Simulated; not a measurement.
# CuSiH3+ (doublet): PBE, r2SCAN, PBE0, B3LYP, wB97M-V, B2PLYP, RPA-PBE over vertical gaps between states, def2-SVP

How well do these functionals follow the top wave-function level for CuSiH3+ (doublet) over vertical gaps between states?

Program: an electronic-structure code, Gaussian basis. Level of theory: def2-SVP, all electrons in the functionals, frozen cores in the correlation of double hybrids and RPA. These are calculated values, not measurements.

To be run: PBE, r2SCAN, PBE0, B3LYP, wB97M-V, B2PLYP, RPA-PBE, at charge 1, doublet; charge 1, quartet.

2 further runs of the same task are left out: 2 set aside as unsound or not needed.

**1. The system**

The geometry is a PBE0/def2-TZVP stationary point (not a proven minimum).

5 atoms, charge 1, spin multiplicity 2.

Atoms are counted from 1 here; the program's logs count them from 0.

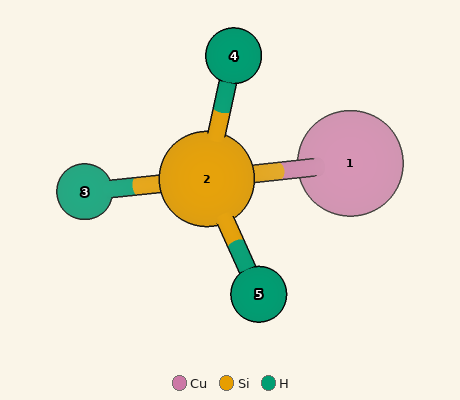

The structure; copper pink, silicon amber, hydrogen teal; atoms are numbered from 1 in the order of the file.

No dispersion term is added; wB97M-V holds VV10 nonlocal correlation. B3LYP takes the VWN-RPA correlation.

The geometry shown and the zero of energy belong to the point charge 1, doublet. The yardstick, UCCSD(T), and other wave-function levels (R restricted, U unrestricted, valence and pair active spaces) come from earlier runs.

**2. PBE, charge 1, doublet**

File in.yaml:

```yaml
crystal:
  periodic: [false, false, false]
  atoms:
    - {symbol: Cu, position_ang: [-0.809016, 0.005331, 0.003761]}
    - {symbol: Si, position_ang: [1.628685, -0.010731, -0.007572]}
    - {symbol: H, position_ang: [1.864638, -1.470038, -0.003379]}
    - {symbol: H, position_ang: [1.884907, 0.721076, 1.251029]}
    - {symbol: H, position_ang: [1.873108, 0.711914, -1.273790]}
basis:
  gaussian: {orbitals: def2-SVP}
total_charge: 1
magnetization: {spin_polarized: true, initial_magnetization: 1}
hamiltonian: {xc: {name: PBE}}
output: {orbitals: {seedname: orbitals}}
```

On the command line:

```
$ dft run in.yaml --threads 1 --pin off --events-out ev --progress --plain --max-ram 4096MiB --backend cpu
```

What it wrote:

```text
Functional definition: PBE
  name "PBE"
  cite "Perdew, Burke & Ernzerhof, Phys. Rev. Lett. 77, 3865 (1996) doi:10.1103/PhysRevLett.77.3865"
  parent pbe
  parameter kappa = 0.804
  parameter beta = 0.06672455060314922
  exchange = pbe_x(kappa = kappa, mu = beta*pi^2/3)
  correlation = pbe_c(beta = beta)
754 factors; their error is unknown
mean field evaluation 1: about -52521.7847 eV, gradient 7.1e1 eV
mean field evaluation 2: about -51577.5542 eV, gradient 2.3e2 eV
mean field evaluation 4: about -52532.3527 eV, gradient 2.5e1 eV
mean field evaluation 8: about -52538.3965 eV, gradient 5.8e-1 eV
mean field evaluation 16: about -52538.3494 eV, gradient 7.4e-4 eV
mean field evaluation 32: about -52532.7774 eV, gradient 3.2e1 eV
mean field -52538.34939362 eV, -1930.7487284431 hartree, gradient 8.9e-6 eV, S^2 0.752405; 3 other end points of the search recorded, 0 dependent functions left out
reference -52538.34947465 eV, -1930.7487314211 hartree; 23, 22 occupied and 41, 42 virtual orbitals, 754 factors
Total energy: -52538.34947465 eV, -1930.7487314211 hartree
```

It took 5.5 s on 1 thread of AMD EPYC 7R13, shared host.

From the report: ⟨S²⟩ of the determinant 0.752 (pure doublet: 0.75).

**3. PBE, charge 1, quartet**

Edit in.yaml of step 2 so:

```diff
@@ -11,3 +11,3 @@
 total_charge: 1
-magnetization: {spin_polarized: true, initial_magnetization: 1}
+magnetization: {spin_polarized: true, initial_magnetization: 3}
 hamiltonian: {xc: {name: PBE}}
```

Same command.

What it wrote:

```text
Functional definition: PBE
  name "PBE"
  cite "Perdew, Burke & Ernzerhof, Phys. Rev. Lett. 77, 3865 (1996) doi:10.1103/PhysRevLett.77.3865"
  parent pbe
  parameter kappa = 0.804
  parameter beta = 0.06672455060314922
  exchange = pbe_x(kappa = kappa, mu = beta*pi^2/3)
  correlation = pbe_c(beta = beta)
754 factors; their error is unknown
mean field evaluation 1: about -52511.2467 eV, gradient 7.4e1 eV
mean field evaluation 2: about -51397.1300 eV, gradient 2.6e2 eV
mean field evaluation 4: about -52474.9904 eV, gradient 9.5e1 eV
mean field evaluation 8: about -52528.1452 eV, gradient 3.0e1 eV
mean field evaluation 16: about -52533.4132 eV, gradient 6.9e-1 eV
mean field evaluation 32: about -52533.4160 eV, gradient 7.2e-7 eV
mean field evaluation 64: about -52533.3854 eV, gradient 8.7e-1 eV
mean field evaluation 96: about -52533.3694 eV, gradient 2.2e-1 eV
mean field evaluation 128: about -52532.8887 eV, gradient 8.2e0 eV
mean field evaluation 160: about -52532.9446 eV, gradient 8.0e0 eV
mean field evaluation 192: about -52533.4087 eV, gradient 2.5e-1 eV
mean field -52533.41596464 eV, -1930.5674282722 hartree, gradient 2.0e-6 eV, S^2 3.752171; 9 other end points of the search recorded, 0 dependent functions left out
reference -52533.41602315 eV, -1930.5674304223 hartree; 24, 21 occupied and 40, 43 virtual orbitals, 754 factors
Total energy: -52533.41602315 eV, -1930.5674304223 hartree
```

It took 29 s on 1 thread of AMD EPYC 7R13, shared host.

From the report: ⟨S²⟩ of the determinant 3.752 (pure quartet: 3.75).

From charge 1, doublet: +113.8 kcal/mol.

**4. r2SCAN, charge 1, doublet**

Edit in.yaml of step 3 so:

```diff
@@ -11,4 +11,4 @@
 total_charge: 1
-magnetization: {spin_polarized: true, initial_magnetization: 3}
-hamiltonian: {xc: {name: PBE}}
-output: {orbitals: {seedname: orbitals}}
+magnetization: {spin_polarized: true, initial_magnetization: 1}
+hamiltonian: {xc: {name: r2SCAN}}
+output: {forces: true}
```

The command is unchanged.

What it wrote:

```text
Functional definition: r2SCAN
  name "r2SCAN"
  cite "Furness, Kaplan, Ning, Perdew & Sun, J. Phys. Chem. Lett. 11, 8208 (2020) doi:10.1021/acs.jpclett.0c02405"
  cite "Furness, Kaplan, Ning, Perdew & Sun, J. Phys. Chem. Lett. 11, 9248 (2020) doi:10.1021/acs.jpclett.0c03077"
  parent r2scan
  parameter k0 = 0.174
  parameter k1 = 0.065
  parameter a1 = 4.9479
  exchange = r2scan_x(k0 = k0, k1 = k1, a1 = a1)
  correlation = r2scan_c
754 factors; their error is unknown
mean field evaluation 1: about -52531.9584 eV, gradient 7.0e1 eV
mean field evaluation 2: about -51588.7218 eV, gradient 2.3e2 eV
mean field evaluation 4: about -52539.6606 eV, gradient 3.0e1 eV
mean field evaluation 8: about -52548.2905 eV, gradient 1.9e0 eV
mean field evaluation 16: about -52548.2544 eV, gradient 1.9e-3 eV
mean field evaluation 32: about -52546.2732 eV, gradient 4.9e-2 eV
mean field evaluation 64: about -52548.1184 eV, gradient 6.7e0 eV
mean field -52548.25436474 eV, -1931.1127294182 hartree, gradient 4.3e-5 eV, S^2 0.756924; 5 other end points of the search recorded, 0 dependent functions left out
the calculation of the forces begins
reference -52548.25440718 eV, -1931.1127309778 hartree; 23, 22 occupied and 41, 42 virtual orbitals, 754 factors
Total energy: -52548.25440718 eV, -1931.1127309778 hartree
Atom 0 at    -0.809016     0.005331     0.003761 Å, force     0.328329    -0.002174    -0.001526 eV/Å
Atom 1 at     1.628685    -0.010731    -0.007572 Å, force    -0.544173     0.003640     0.002530 eV/Å
Atom 2 at     1.864638    -1.470038    -0.003379 Å, force     0.071088    -0.130205     0.000140 eV/Å
Atom 3 at     1.884907     0.721076     1.251029 Å, force     0.072903     0.064777     0.111729 eV/Å
Atom 4 at     1.873108     0.711914    -1.273790 Å, force     0.071853     0.063962    -0.112873 eV/Å
Dipole moment:    -0.175667     0.001159     0.000817 e Å
```

It took 21 s on 1 thread of AMD EPYC 7R13, shared host.

From the report: ⟨S²⟩ of the determinant 0.757 (pure doublet: 0.75).

**5. r2SCAN, charge 1, quartet**

Edit in.yaml of step 4 so:

```diff
@@ -11,4 +11,3 @@
 total_charge: 1
-magnetization: {spin_polarized: true, initial_magnetization: 1}
+magnetization: {spin_polarized: true, initial_magnetization: 3}
 hamiltonian: {xc: {name: r2SCAN}}
-output: {forces: true}
```

Same command.

What it wrote:

```text
Functional definition: r2SCAN
  name "r2SCAN"
  cite "Furness, Kaplan, Ning, Perdew & Sun, J. Phys. Chem. Lett. 11, 8208 (2020) doi:10.1021/acs.jpclett.0c02405"
  cite "Furness, Kaplan, Ning, Perdew & Sun, J. Phys. Chem. Lett. 11, 9248 (2020) doi:10.1021/acs.jpclett.0c03077"
  parent r2scan
  parameter k0 = 0.174
  parameter k1 = 0.065
  parameter a1 = 4.9479
  exchange = r2scan_x(k0 = k0, k1 = k1, a1 = a1)
  correlation = r2scan_c
754 factors; their error is unknown
mean field evaluation 1: about -52521.1919 eV, gradient 7.4e1 eV
mean field evaluation 2: about -51424.4589 eV, gradient 2.5e2 eV
mean field evaluation 4: about -52494.5403 eV, gradient 8.6e1 eV
mean field evaluation 8: about -52536.5249 eV, gradient 3.5e1 eV
mean field evaluation 16: about -52543.5129 eV, gradient 5.4e-1 eV
mean field evaluation 32: about -52540.1236 eV, gradient 2.5e1 eV
mean field evaluation 64: about -52542.9779 eV, gradient 9.7e0 eV
mean field evaluation 96: about -52543.4974 eV, gradient 7.3e-1 eV
mean field evaluation 128: about -52543.5138 eV, gradient 4.4e-4 eV
mean field evaluation 160: about -52543.0206 eV, gradient 4.0e0 eV
mean field -52543.51376618 eV, -1930.9385156343 hartree, gradient 2.6e-6 eV, S^2 3.755188; 8 other end points of the search recorded, 0 dependent functions left out
reference -52543.51379694 eV, -1930.9385167646 hartree; 24, 21 occupied and 40, 43 virtual orbitals, 754 factors
Total energy: -52543.51379694 eV, -1930.9385167646 hartree
```

Wall time 67 s (1 thread of AMD EPYC 7R13, shared host).

From the report: ⟨S²⟩ of the determinant 3.755 (pure quartet: 3.75).

From charge 1, doublet: +109.3 kcal/mol.

**6. PBE0, charge 1, doublet**

Edit in.yaml of step 5 so:

```diff
@@ -11,3 +11,4 @@
 total_charge: 1
-magnetization: {spin_polarized: true, initial_magnetization: 3}
-hamiltonian: {xc: {name: r2SCAN}}
+magnetization: {spin_polarized: true, initial_magnetization: 1}
+hamiltonian: {xc: {name: PBE0}}
+output: {forces: true, orbitals: {seedname: orbitals}}
```

The command is unchanged.

What it wrote:

```text
Functional definition: PBE0
  name "PBE0"
  cite "Adamo & Barone, J. Chem. Phys. 110, 6158 (1999) doi:10.1063/1.478522"
  cite "Perdew, Burke & Ernzerhof, Phys. Rev. Lett. 77, 3865 (1996) doi:10.1103/PhysRevLett.77.3865"
  parent pbe
  parameter a = 0.25
  parameter kappa = 0.804
  parameter beta = 0.06672455060314922
  exchange = (1 - a)*pbe_x(kappa = kappa, mu = beta*pi^2/3) + a*exact_x
  correlation = pbe_c(beta = beta)
668 factors; integrals over basis functions are off by at most 1.1e-3 eV
mean field evaluation 1: about -52524.5157 eV, gradient 6.8e1 eV
mean field evaluation 2: about -51588.0771 eV, gradient 2.6e2 eV
mean field evaluation 4: about -52538.8023 eV, gradient 1.0e1 eV
mean field evaluation 8: about -52539.4531 eV, gradient 3.0e-1 eV
mean field evaluation 16: about -52539.4537 eV, gradient 1.3e-4 eV
mean field -52539.45370031 eV, -1930.7893109655 hartree, gradient 2.2e-5 eV, S^2 0.756847; 0 other end points of the search recorded, 0 dependent functions left out
the calculation of the forces begins
reference -52539.45376060 eV, -1930.7893131814 hartree; 23, 22 occupied and 41, 42 virtual orbitals, 668 factors
Total energy: -52539.45376060 eV, -1930.7893131814 hartree
Atom 0 at    -0.809016     0.005331     0.003761 Å, force     0.065009    -0.000435    -0.000302 eV/Å
Atom 1 at     1.628685    -0.010731    -0.007572 Å, force    -0.246678     0.001611     0.001147 eV/Å
Atom 2 at     1.864638    -1.470038    -0.003379 Å, force     0.059662    -0.135022     0.000211 eV/Å
Atom 3 at     1.884907     0.721076     1.251029 Å, force     0.061548     0.067346     0.116056 eV/Å
Atom 4 at     1.873108     0.711914    -1.273790 Å, force     0.060459     0.066500    -0.117111 eV/Å
Dipole moment:    -0.148341     0.000977     0.000690 e Å
```

Run time: 3.2 s. Hardware: 1 thread of AMD EPYC 7R13, shared host.

From the report: ⟨S²⟩ of the determinant 0.757 (pure doublet: 0.75).

**7. PBE0, charge 1, quartet**

Edit in.yaml of step 6 so:

```diff
@@ -11,4 +11,4 @@
 total_charge: 1
-magnetization: {spin_polarized: true, initial_magnetization: 1}
+magnetization: {spin_polarized: true, initial_magnetization: 3}
 hamiltonian: {xc: {name: PBE0}}
-output: {forces: true, orbitals: {seedname: orbitals}}
+output: {orbitals: {seedname: orbitals}}
```

Same command.

What it wrote:

```text
Functional definition: PBE0
  name "PBE0"
  cite "Adamo & Barone, J. Chem. Phys. 110, 6158 (1999) doi:10.1063/1.478522"
  cite "Perdew, Burke & Ernzerhof, Phys. Rev. Lett. 77, 3865 (1996) doi:10.1103/PhysRevLett.77.3865"
  parent pbe
  parameter a = 0.25
  parameter kappa = 0.804
  parameter beta = 0.06672455060314922
  exchange = (1 - a)*pbe_x(kappa = kappa, mu = beta*pi^2/3) + a*exact_x
  correlation = pbe_c(beta = beta)
668 factors; integrals over basis functions are off by at most 1.1e-3 eV
mean field evaluation 1: about -52513.8200 eV, gradient 7.1e1 eV
mean field evaluation 2: about -51422.3283 eV, gradient 2.6e2 eV
mean field evaluation 4: about -52512.7359 eV, gradient 5.9e1 eV
mean field evaluation 8: about -52534.3363 eV, gradient 5.6e0 eV
mean field evaluation 16: about -52534.5115 eV, gradient 1.9e-1 eV
mean field evaluation 32: about -52534.5569 eV, gradient 7.2e-6 eV
mean field evaluation 64: about -52534.5569 eV, gradient 1.3e-2 eV
mean field -52534.55686849 eV, -1930.6093557155 hartree, gradient 1.5e-6 eV, S^2 3.753056; 4 other end points of the search recorded, 0 dependent functions left out
reference -52534.55691317 eV, -1930.6093573574 hartree; 24, 21 occupied and 40, 43 virtual orbitals, 668 factors
Total energy: -52534.55691317 eV, -1930.6093573574 hartree
```

Run time: 15 s. Hardware: 1 thread of AMD EPYC 7R13, shared host.

From the report: ⟨S²⟩ of the determinant 3.753 (pure quartet: 3.75).

From charge 1, doublet: +112.9 kcal/mol.

**8. B3LYP, charge 1, doublet**

Edit in.yaml of step 7 so:

```diff
@@ -11,4 +11,3 @@
 total_charge: 1
-magnetization: {spin_polarized: true, initial_magnetization: 3}
-hamiltonian: {xc: {name: PBE0}}
-output: {orbitals: {seedname: orbitals}}
+magnetization: {spin_polarized: true, initial_magnetization: 1}
+hamiltonian: {xc: {name: B3LYP}}
```

Same command.

What it wrote:

```text
Functional definition: B3LYP
  name "B3LYP"
  cite "Stephens, Devlin, Chabalowski & Frisch, J. Phys. Chem. 98, 11623 (1994) doi:10.1021/j100096a001"
  cite "Becke, Phys. Rev. A 38, 3098 (1988) doi:10.1103/PhysRevA.38.3098"
  cite "Lee, Yang & Parr, Phys. Rev. B 37, 785 (1988) doi:10.1103/PhysRevB.37.785"
  cite "Vosko, Wilk & Nusair, Can. J. Phys. 58, 1200 (1980) doi:10.1139/p80-159"
  parameter a0 = 0.2
  parameter ax = 0.72
  parameter ac = 0.81
  exchange = (1 - a0 - ax)*slater_x + ax*b88_x + a0*exact_x
  correlation = (1 - ac)*vwn_rpa_c + ac*lyp_c
668 factors; integrals over basis functions are off by at most 1.1e-3 eV
mean field evaluation 1: about -52536.2841 eV, gradient 6.9e1 eV
mean field evaluation 2: about -51601.8660 eV, gradient 2.5e2 eV
mean field evaluation 4: about -52549.9539 eV, gradient 1.4e1 eV
mean field evaluation 8: about -52551.4007 eV, gradient 2.2e-1 eV
mean field evaluation 16: about -52551.4020 eV, gradient 6.9e-4 eV
mean field -52551.40197768 eV, -1931.2284020601 hartree, gradient 3.9e-5 eV, S^2 0.754631; 2 other end points of the search recorded, 0 dependent functions left out
reference -52551.40229101 eV, -1931.2284135749 hartree; 23, 22 occupied and 41, 42 virtual orbitals, 668 factors
Total energy: -52551.40229101 eV, -1931.2284135749 hartree
```

It took 3.1 s on 1 thread of AMD EPYC 7R13, shared host.

From the report: ⟨S²⟩ of the determinant 0.755 (pure doublet: 0.75).

**9. B3LYP, charge 1, quartet**

Edit in.yaml of step 8 so:

```diff
@@ -11,3 +11,3 @@
 total_charge: 1
-magnetization: {spin_polarized: true, initial_magnetization: 1}
+magnetization: {spin_polarized: true, initial_magnetization: 3}
 hamiltonian: {xc: {name: B3LYP}}
```

Launched as before.

What it wrote:

```text
Functional definition: B3LYP
  name "B3LYP"
  cite "Stephens, Devlin, Chabalowski & Frisch, J. Phys. Chem. 98, 11623 (1994) doi:10.1021/j100096a001"
  cite "Becke, Phys. Rev. A 38, 3098 (1988) doi:10.1103/PhysRevA.38.3098"
  cite "Lee, Yang & Parr, Phys. Rev. B 37, 785 (1988) doi:10.1103/PhysRevB.37.785"
  cite "Vosko, Wilk & Nusair, Can. J. Phys. 58, 1200 (1980) doi:10.1139/p80-159"
  parameter a0 = 0.2
  parameter ax = 0.72
  parameter ac = 0.81
  exchange = (1 - a0 - ax)*slater_x + ax*b88_x + a0*exact_x
  correlation = (1 - ac)*vwn_rpa_c + ac*lyp_c
668 factors; integrals over basis functions are off by at most 1.1e-3 eV
mean field evaluation 1: about -52525.7105 eV, gradient 7.1e1 eV
mean field evaluation 2: about -51430.0005 eV, gradient 2.5e2 eV
mean field evaluation 4: about -52518.3500 eV, gradient 6.6e1 eV
mean field evaluation 8: about -52546.0521 eV, gradient 6.4e0 eV
mean field evaluation 16: about -52546.3100 eV, gradient 3.9e-1 eV
mean field evaluation 32: about -52546.3637 eV, gradient 9.1e-6 eV
mean field evaluation 64: about -52546.3540 eV, gradient 7.1e-2 eV
mean field evaluation 96: about -52544.6610 eV, gradient 8.6e0 eV
mean field -52546.36373195 eV, -1931.0432499447 hartree, gradient 5.4e-6 eV, S^2 3.752438; 7 other end points of the search recorded, 0 dependent functions left out
reference -52546.36397836 eV, -1931.0432590001 hartree; 24, 21 occupied and 40, 43 virtual orbitals, 668 factors
Total energy: -52546.36397836 eV, -1931.0432590001 hartree
```

It took 24 s on 1 thread of AMD EPYC 7R13, shared host.

From the report: ⟨S²⟩ of the determinant 3.752 (pure quartet: 3.75).

From charge 1, doublet: +116.2 kcal/mol.

**10. wB97M-V, charge 1, doublet**

Edit in.yaml of step 9 so:

```diff
@@ -11,3 +11,4 @@
 total_charge: 1
-magnetization: {spin_polarized: true, initial_magnetization: 3}
-hamiltonian: {xc: {name: B3LYP}}
+magnetization: {spin_polarized: true, initial_magnetization: 1}
+hamiltonian: {xc: {name: wB97M-V}}
+output: {forces: true, orbitals: {seedname: orbitals}}
```

Same command.

What it wrote:

```text
Functional definition: wB97M-V
  name "wB97M-V"
  cite "Mardirossian & Head-Gordon, J. Chem. Phys. 144, 214110 (2016) doi:10.1063/1.4952647"
  cite "Becke, J. Chem. Phys. 107, 8554 (1997) doi:10.1063/1.475007"
  cite "Vydrov & Van Voorhis, J. Chem. Phys. 133, 244103 (2010) doi:10.1063/1.3521275"
  # Of w^i u^j: cxij and so on, Table III.
  parameter omega = 0.3/bohr
  parameter cx = 0.15
  parameter cx01 = 1.007
  parameter cx10 = 0.259
  parameter css00 = 0.443
  parameter css04 = -1.437
  parameter css10 = -4.535
  parameter css20 = -3.390
  parameter css43 = 4.278
  parameter cos00 = 1.000
  parameter cos10 = 1.358
  parameter cos20 = 2.924
  parameter cos21 = -8.812
  parameter cos60 = -1.390
  parameter cos61 = 9.142
  parameter b = 6.0
  parameter c = 0.01
  gx(w, u) = 1 - cx + cx01*u + cx10*w
  gss(w, u) = css00 + css04*u^4 + css10*w + css20*w^2 + css43*w^4*u^3
  gos(w, u) = cos00 + cos10*w + (cos20 + cos21*u)*w^2 + (cos60 + cos61*u)*w^6
  exchange = spin_sum(e_x_unif_sr(omega)*gx(b97_w, b97_u_x)) + cx*exact_x_sr(omega) + exact_x_lr(omega)
  correlation = spin_sum(e_c_pw_mod_same_spin*gss(b97_w, b97_u_same))
      + integral(e_c_pw_mod_opposite_spin*gos(b97_w_opposite, b97_u_opposite)) + vv10(b, c)
668 factors; integrals over basis functions are off by at most 1.1e-3 eV
183 factors; integrals over basis functions are off by at most 1.7e-4 eV
mean field evaluation 1: about -52531.5081 eV, gradient 6.6e1 eV
mean field evaluation 2: about -51827.0281 eV, gradient 3.7e2 eV
mean field evaluation 4: about -52545.8984 eV, gradient 6.3e0 eV
mean field evaluation 8: about -52546.0785 eV, gradient 4.8e-1 eV
mean field evaluation 16: about -52546.0847 eV, gradient 3.3e-3 eV
mean field evaluation 32: about -52545.9723 eV, gradient 6.1e0 eV
mean field -52546.08469300 eV, -1931.0329954523 hartree, gradient 4.7e-5 eV, S^2 0.755593; 4 other end points of the search recorded, 0 dependent functions left out
the calculation of the forces begins
reference -52546.08477493 eV, -1931.0329984630 hartree; 23, 22 occupied and 41, 42 virtual orbitals, 668 factors
Total energy: -52546.08477493 eV, -1931.0329984630 hartree
Atom 0 at    -0.809016     0.005331     0.003761 Å, force     0.139684    -0.000897    -0.000649 eV/Å
Atom 1 at     1.628685    -0.010731    -0.007572 Å, force    -0.265455     0.001801     0.001234 eV/Å
Atom 2 at     1.864638    -1.470038    -0.003379 Å, force     0.042114     0.023647    -0.000283 eV/Å
Atom 3 at     1.884907     0.721076     1.251029 Å, force     0.041731    -0.012351    -0.020895 eV/Å
Atom 4 at     1.873108     0.711914    -1.273790 Å, force     0.041925    -0.012200     0.020593 eV/Å
Dipole moment:    -0.164844     0.001086     0.000766 e Å
```

Run time: 14 s. Hardware: 1 thread of AMD EPYC 7R13, shared host; peak memory 0.34 GiB.

From the report: ⟨S²⟩ of the determinant 0.756 (pure doublet: 0.75).

[end of part 1 of 2]
